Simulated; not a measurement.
## Al2Cu: single-point calculation

- system: Al2Cu (I4/mmm, 3 atoms in the cell)
- method: DFT PBE, scalar-relativistic, plane waves, PAW, PAW set soft_1, no spin polarisation

The structure derives from a Materials Project entry.

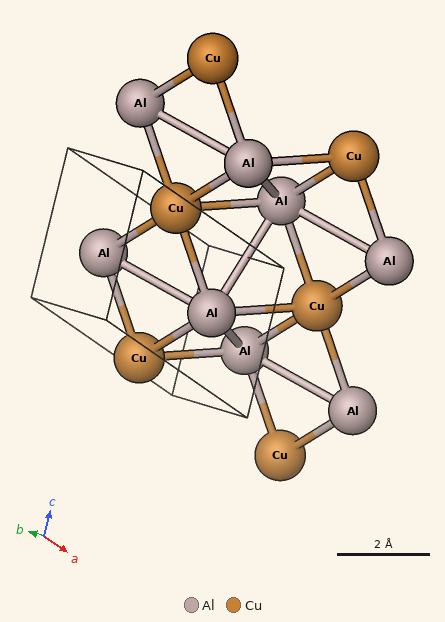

*The structure (ball-and-stick view of the cell of the calculation, repeated 2 × 1 × 2, seen slightly off an axis). An atom can appear more than once, as a periodic image.*

Near neighbours in the periodic cell (some may lie outside the picture): Al has 6 Al at 2.82 to 2.89 Å and 4 Cu at 2.48 Å; Cu has 8 Al at 2.48 Å.

Input file:
```yaml
crystal:
  lattice:
    - [-2.0446004822, 2.0446004822, 2.8240317323]
    - [2.0446004822, -2.0446004822, 2.8240317323]
    - [2.0446004822, 2.0446004822, -2.8240317323]
  atoms:
    - { symbol: Al, position: [0.75, 0.25, 0.5] }
    - { symbol: Al, position: [0.25, 0.75, 0.5] }
    - { symbol: Cu, position: [0.5, 0.5, 0.0] }
basis:
  ecutwfc: 520.0
kpoints:
  mp_grid: { grid: [14, 14, 14] }
hamiltonian:
  xc: pbe
  pseudopotentials: { kind: paw, paw: { folder: soft_1 } }
scf:
  occupations: { method: gaussian, width: 0.15 }
output:
  forces: true
  stress: true
  eigenvalues: true
  write_density: true
  write_potential: true
  elf: true
  volumetric_format: npy
```

Command:
```bash
dft run input.yaml --threads 2 --pin off --max-ram 4096MiB --backend cpu --events-out ev --progress --plain --runs-dir out
```

Log:
```
Engine: dft, aarch64-unknown-linux-gnu
Pseudopotentials: kind: paw
Pseudopotential: Al, paw, valence charge 3, recommended cutoff 420 eV (normal), [file]
Pseudopotential: Cu, paw, valence charge 19, recommended cutoff 420 eV (normal), [file]
Functional definition: PBE
  parameter kappa = 0.804
  parameter beta = 0.06672455060314922
  exchange = pbe_x(kappa = kappa, mu = beta*pi^2/3)
  correlation = pbe_c(beta = beta)
Crystal: 3 atoms, lattice volume = 47.222 Å³
Basis set: ecut = 520 eV, 1259 PW (Γ), exchange–correlation on 64×64×64 points (8 copies of the dense FFT grid, shifted against one another)
Bands: 17, of which v1, the nominal top of the filled ones, is band 13 counted from 1 (12 counted from 0)
Symmetry: 16 space group operations
Space group: I4/mmm (ITA 139), of the structure as read, at distance tolerance 3.6e-5 Å
k-points: 244 of 2744
Non-local potential: Al, projectors of the file, l = 0: 2, l = 1: 2, l = 2: 1
Non-local potential: Cu, projectors of the file, l = 0: 3, l = 1: 2, l = 2: 3, l = 3: 1
PAW form: soft (Blöchl's): semilocal exchange-correlation on the pseudo side does not see the compensation charge
PAW one-centre angular grid: Al, 110 points (default); XC on 64 Gauss nodes
PAW one-centre angular grid: Cu, 590 points (default); XC on 64 Gauss nodes
Initial density: superposition of atomic densities (chi_scale 0.1, normalization cell, long waves kept (reshape's long-wave potential 0.00 eV rms))
Initial wavefunctions: pseudopotential atomic-orbital guess
Functional: x = pbe(κ = 0.804, μ = 0.2195149727645171), c = pbe(β = 0.06672455060314922)
SCF iter   1: F=—  HF=-7704.167220 eV  |F-HF|=—  |Δ(HF+E_count)|=         —  Δρ=3.30e-1  dr2=3.53e1  ethr=3.10e-3  ⟨swp⟩=5.1  Hψ=19993  notcnv=0
preconditioner: auto → Kerker (q_TF=auto, 2.454 Å⁻¹)  [metal: Δε(μ)=0.023 eV  Ē_g=7.178 eV  σ=0.150 eV  W_gap=0.09  n_scr=14 (ndim 8)  ℏωp=22.3 eV  f_vac=0.000  D(μ)=1.35/eV (n_scr^D=14)]
SCF iter   2: F=—  HF=-7701.431315 eV  |F-HF|=—  |Δ(HF+E_count)|=    2.74e0  Δρ=1.17e-1  dr2=5.21e0  ethr=3.10e-3  ⟨swp⟩=2.3  Hψ=10289  notcnv=0  defer=48
SCF iter   3: F=—  HF=-7700.886910 eV  |F-HF|=—  |Δ(HF+E_count)|=   5.44e-1  Δρ=5.24e-2  dr2=1.19e0  ethr=3.10e-3  ⟨swp⟩=2.0  Hψ=7003  notcnv=0  defer=55
SCF iter   4: F=—  HF=-7700.752528 eV  |F-HF|=—  |Δ(HF+E_count)|=   1.34e-1  Δρ=1.35e-2  dr2=1.16e-1  ethr=3.10e-3  ⟨swp⟩=2.2  Hψ=5647  notcnv=0  defer=56
SCF iter   5: F=—  HF=-7700.737768 eV  |F-HF|=—  |Δ(HF+E_count)|=   1.48e-2  Δρ=1.08e-3  dr2=2.87e-4  ethr=4.65e-4  ⟨swp⟩=2.6  Hψ=8070  notcnv=0  defer=56
SCF iter   6: F=—  HF=-7700.738399 eV  |F-HF|=—  |Δ(HF+E_count)|=   6.30e-4  Δρ=5.18e-4  dr2=1.50e-4  ethr=1.15e-6  ⟨swp⟩=2.0  Hψ=7340  notcnv=0  defer=56
SCF iter   7: F=—  HF=-7700.738351 eV  |F-HF|=—  |Δ(HF+E_count)|=   4.75e-5  Δρ=1.93e-4  dr2=1.19e-5  ethr=5.99e-7  ⟨swp⟩=2.0  Hψ=6187  notcnv=0  defer=56
SCF iter   8: F=—  HF=-7700.738354 eV  |F-HF|=—  |Δ(HF+E_count)|=   3.07e-6  Δρ=3.33e-5  dr2=9.48e-7  ethr=4.76e-8  ⟨swp⟩=2.1  Hψ=7044  notcnv=0  defer=56
SCF iter   9: F=-7700.738355 eV  HF=-7700.738355 eV  |F-HF|=3.20e-8  |Δ(HF+E_count)|=   5.45e-7  Δρ=8.27e-6  dr2=6.41e-8  ethr=4.00e-10  ⟨swp⟩=10.0  Hψ=29645  notcnv=0
SCF 1 converged in 9 iterations: F = -7700.738355 eV  dr2 = 6.41e-8
  greatest PAW one-centre occupation: 0.999 electrons in one spin orbital (limit 2), on the Cu atom at site 2 (counted from 0), in its partial waves of l = 0
SCF converged after 9 iterations
Free energy (F): -7700.738355 eV
Harris-Foulkes:  -7700.738355 eV  (|F-HF|=3.20e-8)
Internal energy: -7700.728135 eV  (E = F + TS)
E sigma→0 (E₀):  -7700.733245 eV
Entropy (-TS):   -0.010220 eV (-3.407 meV/atom)
Fermi energy:    9.277117 eV
--- Per-component energies (eV) ---
  E_band       = -494.238797
  E_kinetic    = 309.668159
  E_local      = -6347.471746  (includes V_loc(G=0)·N_el)
  E_nonlocal   = 900.109730
  E_hartree    = 2765.609157
  E_xc         = -145.947934
  E_vxc        = -149.535623  (∫ρ·V_xc dr)
  E_paw        = -2748.066483  (= ΣΔE_a)
  E_vpaw       = -738.238345  (= ΣTr[D̂ρ^β])
  E_aug_tail   = 0.000377  (compensation charges beyond the density's cutoff)
  E_ewald      = -2434.629394
  E_smearing   = -0.010220  (= −TS)
  E_closure    = 0.000000  (closes the sum)
  Σ components = -7700.738355   (vs F -7700.738355, Δ=0.00e0)
--- Forces (eV/Å), atoms counted from 1 ---
  atom   1  Al    -0.00000000     0.00000000     0.00000000
  atom   2  Al     0.00000000    -0.00000000    -0.00000000
  atom   3  Cu     0.00000000    -0.00000000     0.00000000
  max |Σ_I F_I| component: 3.47e-18 eV/Å
--- Stress (GPa, compression-positive) ---
        1.647083      -0.000000      -0.000000
       -0.000000       1.647083       0.000000
       -0.000000      -0.000000       4.037052
  P = ⅓ Tr σ = 2.4437 GPa (24.437 kbar)
--- Band table (eV; the first three rows and the last of 244) ---
  k-point 0: bands = ["-104.5901", "-61.9401", "-61.9401", "-61.9271", "-0.9937", "4.7092", "4.7331", "4.7331", "5.2747", "5.3146", "12.0569", "12.1159", "12.1159", "12.2912", "12.3212", "12.3212", "13.5857"]
  k-point 1: bands = ["-104.5901", "-61.9401", "-61.9401", "-61.9271", "-0.9034", "4.7055", "4.7231", "4.7482", "5.2622", "5.3178", "10.9458", "11.1522", "11.7465", "11.8532", "13.3496", "13.5916", "14.2231"]
  k-point 2: bands = ["-104.5901", "-61.9401", "-61.9401", "-61.9271", "-0.6334", "4.6278", "4.7656", "4.7941", "5.2149", "5.3359", "9.9379", "10.1339", "10.7735", "11.1941", "13.1826", "14.6982", "14.9924"]
  k-point 243: bands = ["-104.5901", "-61.9401", "-61.9401", "-61.9272", "3.2961", "3.4416", "4.0716", "5.2488", "5.2488", "5.4509", "5.6050", "7.1775", "7.1775", "9.4811", "10.7345", "18.2675", "19.8809"]
```

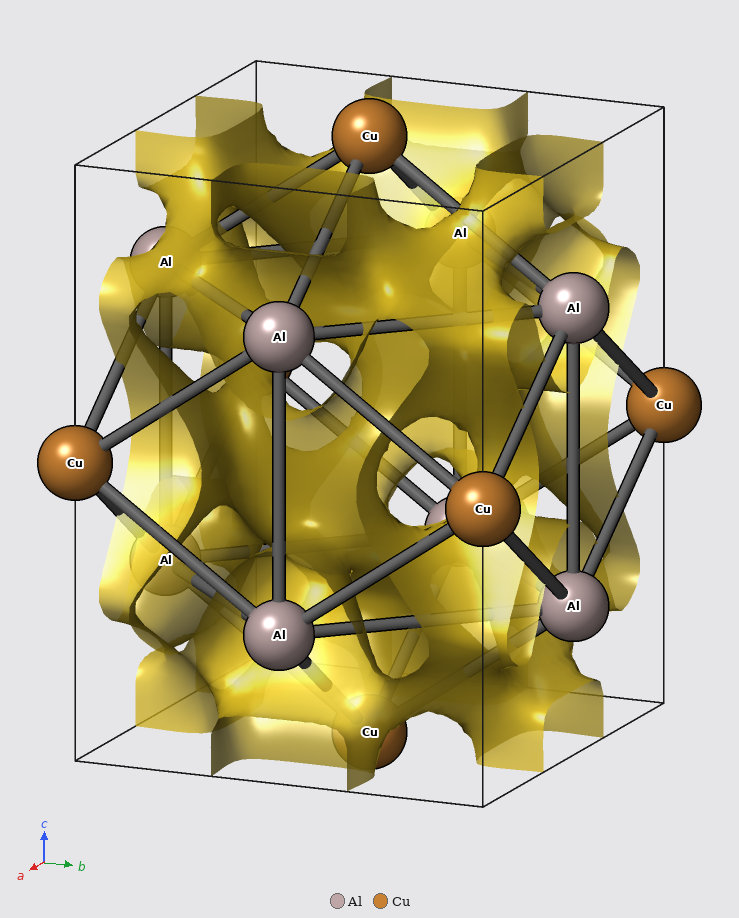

*Isosurface of the ELF at 0.45 (yellow), seen slightly off an axis. Only the valence region is drawn (cores and ρ < 0.01 e/Å³ removed). Sticks mark near contacts. The outline is the cell set on symmetry axes.*

Along the contacts the grid gives the following. Al–Cu (2.48 Å): the ELF peaks at about 0.70 between the atoms. Al–Al (2.82 Å): the ELF peaks at about 0.65 between the atoms. Core electrons are frozen (PAW), so the fields are smoothed inside the atomic spheres.

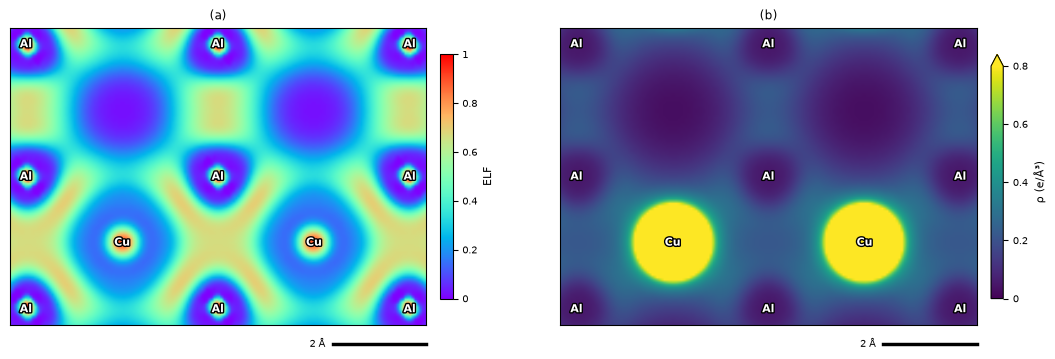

*(a) electron localisation function; (b) valence electron density on the (010) plane of the conventional cell.*

Atoms in the plane: Al and Cu. Al–Cu (2.48 Å): the density is about 0.32 e/Å³ at the midpoint; the ELF peaks at about 0.70 between the atoms. Al–Al (2.82 Å): ρ at the midpoint is about 0.22 e/Å³; the ELF peaks at about 0.65 between the atoms. Away from the nuclei the density in this plane falls to 0.03 e/Å³ at its lowest. The strong features right at Cu lie inside the PAW spheres (semicore, d or f shells) and say nothing about bonding.

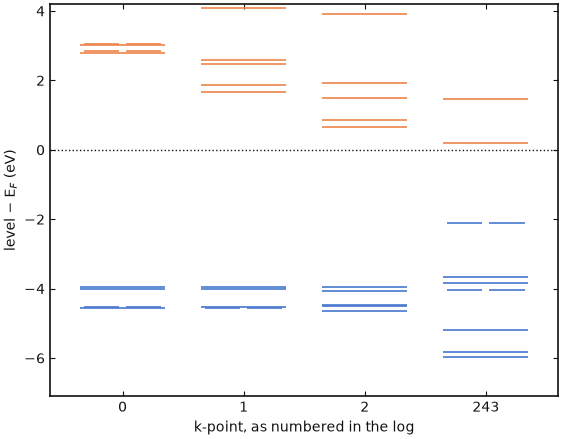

*Kohn–Sham levels near the Fermi level (dotted) at the few k-points that the log prints; levels within 0.02 eV of each other stand side by side.*

The system is metallic on the full mesh.

Results in brief:

- outcome: converged
- space group (tolerance 0.01 Å): I4/mmm (139)
- electrons treated: 25
- free energy: −7700.7384 eV
- Fermi energy: 9.277 eV
- gap on the k-point mesh: none (metallic)
- pressure: 2.44 GPa
- largest force (length of the vector): under 0.001 eV/Å
- hardware: 2 threads of Arm Neoverse N1, 98 GiB of memory available, shared host
- wall time: 21 s (CPU time 40 s)
- peak memory: 0.49 GiB
